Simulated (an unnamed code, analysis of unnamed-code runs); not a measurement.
**Does the charge change how F moves in Ba2ZnF6 (I4/mmm)?**

One jump of F in Ba2ZnF6 (I4/mmm) at several charges. The case: V_F hop (2.9 Å).

Calculated with analysis of the unnamed code runs 0.2.0; migration barriers of one hop by charge state from climbing-image bands, PBEsol; no image-charge correction, which largely cancels along a path.

## Step 1: Set-up

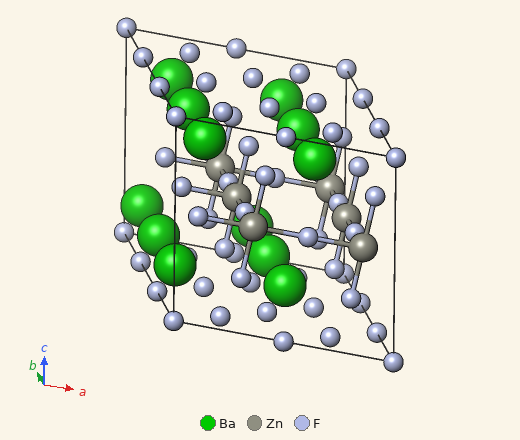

The starting structure, seen slightly off an axis (barium green, zinc grey, fluorine light blue). Bonds to atoms that aren't drawn are left out. Some periodic images of atoms are drawn too.

The cell holds 53 atoms: 12 Ba, 6 Zn and 35 F. Its edges and angles: a = 8.214 Å, b = 12.321 Å, c = 8.445 Å, α = 104.1°, β = 104.1°, γ = 90.0°. It derives from Ba2ZnF6 (space group I4/mmm). Nearest the centre at fractional (0.375, 0.583, 0.000): Zn12 at 1.45 Å, F24 at 1.45 Å, F13 at 2.42 Å, F14 at 2.42 Å, Ba10 at 2.80 Å, Ba46 at 2.80 Å, F15 at 3.25 Å, F18 at 3.25 Å.

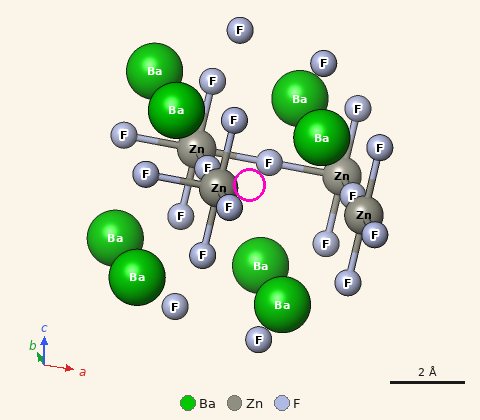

The atoms within 5 Å of the centre. A ring marks the middle of the ideal hop wherever no atom is near it.

Coordinates:

```xyz
53
Lattice="0.0000 -8.2140 0.0000 12.3211 0.0000 0.0000 -2.0535 2.0535 7.9298" Properties=species:S:1:pos:R:3 pbc="T T T"
Ba    2.0535   -2.0535    5.5327
Ba    0.0000    0.0000    2.3971
Zn    2.0535   -2.0535    0.0000
F     2.0535   -2.0535    1.9394
F     0.0000    0.0000    5.9904
F     0.0000   -2.0535    0.0000
F     2.0535    0.0000    3.9649
F     0.0000   -2.0535    3.9649
F     2.0535    0.0000    0.0000
Ba    6.1605   -2.0535    5.5327
Ba    4.1070    0.0000    2.3971
Zn    6.1605   -2.0535    0.0000
F     6.1605   -2.0535    1.9394
F     4.1070    0.0000    5.9904
F     4.1070   -2.0535    0.0000
F     6.1605    0.0000    3.9649
F     4.1070   -2.0535    3.9649
F     6.1605    0.0000    0.0000
Ba   10.2675   -2.0535    5.5327
Ba    8.2140    0.0000    2.3971
Zn   10.2675   -2.0535    0.0000
F    10.2675   -2.0535    1.9394
F     8.2140    0.0000    5.9904
F     8.2140   -2.0535    0.0000
F    10.2675    0.0000    3.9649
F     8.2140   -2.0535    3.9649
F    10.2675    0.0000    0.0000
Ba    2.0535   -6.1605    5.5327
Ba    0.0000   -4.1070    2.3971
Zn    2.0535   -6.1605    0.0000
F     2.0535   -6.1605    1.9394
F     0.0000   -4.1070    5.9904
F     0.0000   -6.1605    0.0000
F     2.0535   -4.1070    3.9649
F     0.0000   -6.1605    3.9649
F     2.0535   -4.1070    0.0000
Ba    6.1605   -6.1605    5.5327
Ba    4.1070   -4.1070    2.3971
Zn    6.1605   -6.1605    0.0000
F     6.1605   -6.1605    1.9394
F     4.1070   -4.1070    5.9904
F     4.1070   -6.1605    0.0000
F     6.1605   -4.1070    3.9649
F     4.1070   -6.1605    3.9649
Ba   10.2675   -6.1605    5.5327
Ba    8.2140   -4.1070    2.3971
Zn   10.2675   -6.1605    0.0000
F    10.2675   -6.1605    1.9394
F     8.2140   -4.1070    5.9904
F     8.2140   -6.1605    0.0000
F    10.2675   -4.1070    3.9649
F     8.2140   -6.1605    3.9649
F    10.2675   -4.1070    0.0000
```

The cell's shortest repeat is 8.2 Å.

## Step 2: The bands

Climbing-image bands with the unnamed code at one point at (¼, ¼, ¼), on 4 threads of Arm Neoverse V2, shared host:

```csv
charge,moment (μB),images,iterations,energies along the band (eV),time
+1,0,5,8,"0.00, 0.05, 0.15, 0.20, 0.17, 0.10, 0.07",8.5 min
0,1,5,19,"0.00, 0.07, 0.42, 0.82, 0.17, -0.01, -0.04",40 min
```

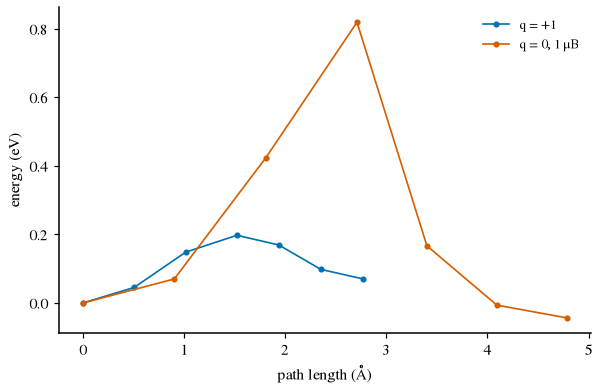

Energy along the path, by charge.

## Step 3: Barriers and rates

Arrhenius rates with an assumed prefactor of 1e13 per second. The hop rate by temperature:

```csv
temperature (K),charge +1 (1/s),"charge +0, moment 1 (1/s)"
200,1.0e8,2.2e-8
300,4.8e9,0.170
400,3.2e10,472
600,2.2e11,1.3e6
800,5.7e11,6.9e7
1000,1.0e12,7.4e8
```

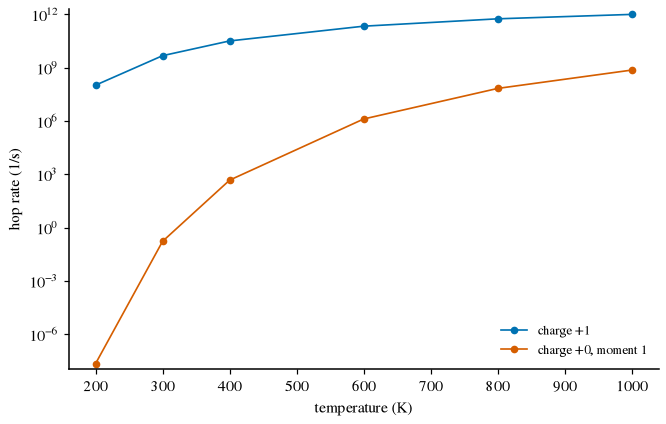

Hop rate, plotted against temperature.

## Step 4: Outcome

```json
{"barrier at charge plus 1": "0.20 eV", "barrier at charge 0, 1 μB": "0.82 eV"}
```

**Reading.** The barrier is lowest at charge +1 (0.20 eV) and highest at 0 (0.82 eV). No image-charge correction is applied. The order of the top as a saddle was not checked for all atoms, so a bent path could be lower. Keep in mind: one k-point off the zone centre stands for the whole zone; periodic copies of the defect are only 8.2 Å apart; spin–orbit coupling, which can matter with heavy atoms, is left out.

[Logs are printed without paths, hosts, clocks, repeated set-up lines and the standing remarks that a program may print on its own settings, such as how far it seeks lower states.]

[Hosts, paths, dates, database ids (printed as entryN), source tags and the programs' standing remarks are cut or masked in the printed files.]
